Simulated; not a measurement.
# H₂Cl (doublet): correlated methods under varied settings at distance Cl1–H2 along a hydrogen transfer = 1.279 Å

What do other methods and options give for H₂Cl (doublet) at this geometry, and how long do they take?

The runs use an electronic-structure code, Gaussian basis; the settings change from run to run.

5 further runs of the same task are left out: 1 for a mislabelled method, 4 that didn't finish.

## 1. What is computed

The geometry derives from fragments relaxed apart (PBE0/def2-TZVP) and kept rigid, so it is no stationary point. A hydrogen atom is moved between rigid fragments.

3 atoms, charge 0, spin multiplicity 2.

Atoms are counted from 1 here; the program's logs count them from 0.

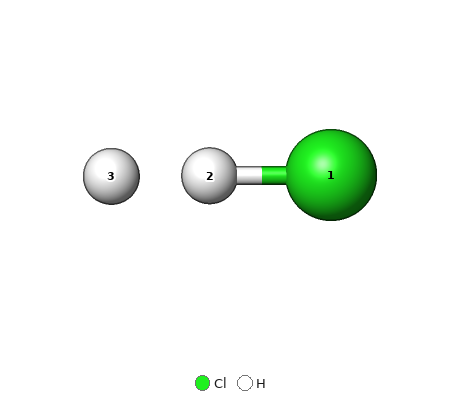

The geometry (chlorine green, hydrogen white); atoms are numbered from 1 in the order of the file.

## 2. MP2 on UHF/aug-cc-pVDZ

Contents of in.yaml:

```yaml
crystal:
  periodic: [false, false, false]
  atoms:
    - {symbol: Cl, position_ang: [0.000000, 0.000000, -1.197600]}
    - {symbol: H, position_ang: [0.000000, 0.000000, 0.081200]}
    - {symbol: H, position_ang: [0.000000, 0.000000, 1.116400]}
basis:
  gaussian: {orbitals: aug-cc-pVDZ}
magnetization: {spin_polarized: true, initial_magnetization: 1}
correlation: {method: mp2, electrons: all}
accuracy: high
```

Run with:

```sh
> dft run in.yaml --threads 1 --pin off --events-out ev --progress --plain --max-ram 2393MiB
```

Standard output:

```text
Functional definition: HF
  name "HF"
  cite "Fock, Z. Phys. 61, 126 (1930) doi:10.1007/BF01340294"
  parent pbe
  exchange = exact_x
  correlation = 0
763 factors; integrals over basis functions are off by at most 3.8e-9 eV
mean field evaluation 1: about -12531.8287 eV, gradient 8.3e0 eV
mean field evaluation 2: about -12531.8294 eV, gradient 8.3e0 eV
mean field evaluation 4: about -12532.6233 eV, gradient 1.6e0 eV
mean field evaluation 8: about -12532.6652 eV, gradient 1.2e-3 eV
mean field -12532.66522717 eV, -460.5669521529 hartree, gradient 1.4e-8 eV, S^2 0.764860; 0 other end points of the search recorded, 0 dependent functions left out
reference -12532.66522717 eV, -460.5669521529 hartree; 10, 9 occupied and 35, 36 virtual orbitals, 763 factors
second order -4.75434798 eV of doubles, -0.00000000 eV of singles
Total energy: -12537.41957515 eV, -460.7416712187 hartree
```

It took 0.42 s on 1 thread of Arm Neoverse V2, shared host.

From the report: ⟨S²⟩ of the determinant 0.765 (pure doublet: 0.75).

## 3. CISD/cc-pVDZ

Contents of in.yaml:

```yaml
crystal:
  periodic: [false, false, false]
  atoms:
    - {symbol: Cl, position_ang: [0.000000, 0.000000, -1.197600]}
    - {symbol: H, position_ang: [0.000000, 0.000000, 0.081200]}
    - {symbol: H, position_ang: [0.000000, 0.000000, 1.116400]}
basis:
  gaussian: {orbitals: cc-pVDZ}
magnetization: {spin_polarized: false, initial_magnetization: 1}
correlation: {active_space: {ras: {orbitals: [4, 1, 18], electrons: 9, max_holes: 2, max_particles: 2}, fixed_orbitals: true}}
accuracy: high
output: {forces: true}
```

Launched as before.

Standard output:

```text
Functional definition: HF
  name "HF"
  cite "Fock, Z. Phys. 61, 126 (1930) doi:10.1007/BF01340294"
  parent pbe
  exchange = exact_x
  correlation = 0
516 factors; integrals over basis functions are off by at most 2.9e-9 eV
mean field evaluation 1: about -12531.7317 eV, gradient 1.0e1 eV
mean field evaluation 2: about -12531.7403 eV, gradient 1.0e1 eV
mean field evaluation 4: about -12532.4053 eV, gradient 1.7e0 eV
mean field evaluation 8: about -12532.4477 eV, gradient 1.2e-1 eV
mean field evaluation 16: about -12532.4478 eV, gradient 2.5e-8 eV
mean field -12532.44781916 eV, -460.5589625560 hartree, gradient 2.5e-8 eV, S^2 0.750000; 0 other end points of the search recorded, 0 dependent functions left out
reference -12532.44781916 eV, -460.5589625560 hartree; 10, 9 occupied and 18, 19 virtual orbitals, 516 factors
state -12537.01757925 eV, -460.7268981415 hartree
the calculation of the forces begins
Total energy: -12537.01757925 eV, -460.7268981415 hartree
Atom 0 at     0.000000     0.000000    -1.197600 Å, force    -0.000000    -0.000000    -2.749128 eV/Å
Atom 1 at     0.000000     0.000000     0.081200 Å, force     0.000000     0.000000     1.412040 eV/Å
Atom 2 at     0.000000     0.000000     1.116400 Å, force     0.000000     0.000000     1.337089 eV/Å
Dipole moment:     0.000000     0.000000     0.295511 e Å
```

Run time: 0.84 s. Hardware: 1 thread of Arm Neoverse V2, shared host.

From the report: 3,800 determinants.

## 4. CASCI(1,6)/cc-pVDZ

Changes to in.yaml since step 3:

```diff
@@ -9,4 +9,3 @@
 magnetization: {spin_polarized: false, initial_magnetization: 1}
-correlation: {active_space: {ras: {orbitals: [4, 1, 18], electrons: 9, max_holes: 2, max_particles: 2}, fixed_orbitals: true}}
-accuracy: high
-output: {forces: true}
+correlation: {active_space: {window: {electrons: 1, orbitals: 6}, fixed_orbitals: true}}
+scf: {lower_state_search: light}
```

The command is unchanged.

Standard output:

```text
Functional definition: HF
  name "HF"
  cite "Fock, Z. Phys. 61, 126 (1930) doi:10.1007/BF01340294"
  parent pbe
  exchange = exact_x
  correlation = 0
282 factors; integrals over basis functions are off by at most 1.1e-3 eV
mean field evaluation 1: about -12531.7299 eV, gradient 1.0e1 eV
mean field evaluation 2: about -12531.7425 eV, gradient 1.0e1 eV
mean field evaluation 4: about -12532.4054 eV, gradient 1.7e0 eV
mean field evaluation 8: about -12532.4477 eV, gradient 1.3e-1 eV
mean field -12532.44781054 eV, -460.5589622391 hartree, gradient 3.4e-6 eV, S^2 0.750000; 0 other end points of the search recorded, 0 dependent functions left out
reference -12532.44781054 eV, -460.5589622391 hartree; 10, 9 occupied and 18, 19 virtual orbitals, 282 factors
state -12532.44781054 eV, -460.5589622391 hartree
Total energy: -12532.44781054 eV, -460.5589622391 hartree
```

Run time: 0.12 s. Hardware: 1 thread of Arm Neoverse V2, shared host.

From the report: 4 determinants; active occupations 1.00, 0.00, 0.00, 0.00, 0.00, 0.00. With so small a space the active step adds no correlation: the energy is the mean field's.

## 5. CCSDT(Q)/B on ROHF/6-31G*

Contents of in.yaml:

```yaml
crystal:
  periodic: [false, false, false]
  atoms:
    - {symbol: Cl, position_ang: [0.000000, 0.000000, -1.197600]}
    - {symbol: H, position_ang: [0.000000, 0.000000, 0.081200]}
    - {symbol: H, position_ang: [0.000000, 0.000000, 1.116400]}
basis:
  gaussian: {orbitals: "6-31G*"}
magnetization: {spin_polarized: false, initial_magnetization: 1}
correlation: {method: ccsdt_q_b, electrons: all}
scf: {lower_state_search: off}
```

The command is unchanged.

Standard output:

```text
Functional definition: HF
  name "HF"
  cite "Fock, Z. Phys. 61, 126 (1930) doi:10.1007/BF01340294"
  parent pbe
  exchange = exact_x
  correlation = 0
these checks for a lower state are left out or cut short: stability, starts, cluster_reference, orbital_swaps, neighbouring_geometries, increment
363 factors; integrals over basis functions are off by at most 1.3e-7 eV
mean field evaluation 1: about -12530.8389 eV, gradient 1.1e1 eV
mean field evaluation 2: about -12530.8413 eV, gradient 1.1e1 eV
mean field evaluation 4: about -12531.5567 eV, gradient 1.6e0 eV
mean field evaluation 8: about -12531.5952 eV, gradient 2.1e-4 eV
mean field -12531.59518710 eV, -460.5276289058 hartree, gradient 2.9e-6 eV, S^2 0.750000; 0 other end points of the search recorded, 0 dependent functions left out
reference -12531.59518710 eV, -460.5276289058 hartree; 10, 9 occupied and 13, 14 virtual orbitals, 363 factors
second order -3.99587717 eV of doubles, -0.05641792 eV of singles
cycle   1  -4.39649071 eV  change   -3.4e-1 eV  update   4.4e-2
cycle   2  -4.59587003 eV  change   -2.0e-1 eV  update   2.0e-2
cycle   3  -4.61024493 eV  change   -1.4e-2 eV  update   8.9e-3
cycle   4  -4.61002668 eV  change    2.2e-4 eV  update   4.5e-3
cycle   5  -4.61075303 eV  change   -7.3e-4 eV  update   1.4e-3
cycle   6  -4.61088811 eV  change   -1.4e-4 eV  update   4.3e-4
cycle   7  -4.61111548 eV  change   -2.3e-4 eV  update   1.3e-4
cycle   8  -4.61113007 eV  change   -1.5e-5 eV  update   4.5e-5
cycle   9  -4.61110726 eV  change    2.3e-5 eV  update   1.8e-5
cycle  10  -4.61110723 eV  change    2.8e-8 eV  update   5.2e-6
cycle  11  -4.61111249 eV  change   -5.3e-6 eV  update   1.5e-6
cycle  12  -4.61111202 eV  change    4.7e-7 eV  update   4.3e-7
perturbative correction -0.00452492 eV, -0.0001662879 hartree
Total energy: -12536.21082405 eV, -460.6972504350 hartree
Checks for a lower state left out: stability, starts, cluster_reference, orbital_swaps, neighbouring_geometries, increment
```

It took 9 s on 1 thread of Arm Neoverse V2, shared host; peak memory 0.39 GiB.

From the report: correlation -4.6156 eV; T1 0.014; largest double amplitude 0.07.

## 6. All runs side by side

| level | correlated | functions | energy (eV) | time |
| --- | --- | --- | --- | --- |
| MP2 on UHF/aug-cc-pVDZ | all | 45 | -12537.4196 | 0.42 s |
| CISD/cc-pVDZ | valence | 28 | -12537.0176 | 0.84 s |
| CASCI(1,6)/cc-pVDZ |  | 28 | -12532.4478 | 0.12 s |
| CCSDT(Q)/B on ROHF/6-31G* | all | 23 | -12536.2108 | 9 s |

## 7. Outcome

| quantity | value |
| --- | --- |
| runs | 4 |
| quickest | CASCI(1,6)/cc-pVDZ, 0.12 s |
| slowest | CCSDT(Q)/B on ROHF/6-31G*, 9 s |

What this shows: Total energies in different bases, with other cores or another treatment of relativity can't be set against each other. CCSDT(Q)/B on ROHF/6-31G* took 75 times as long as CASCI(1,6)/cc-pVDZ; the jobs differ in more than the method.
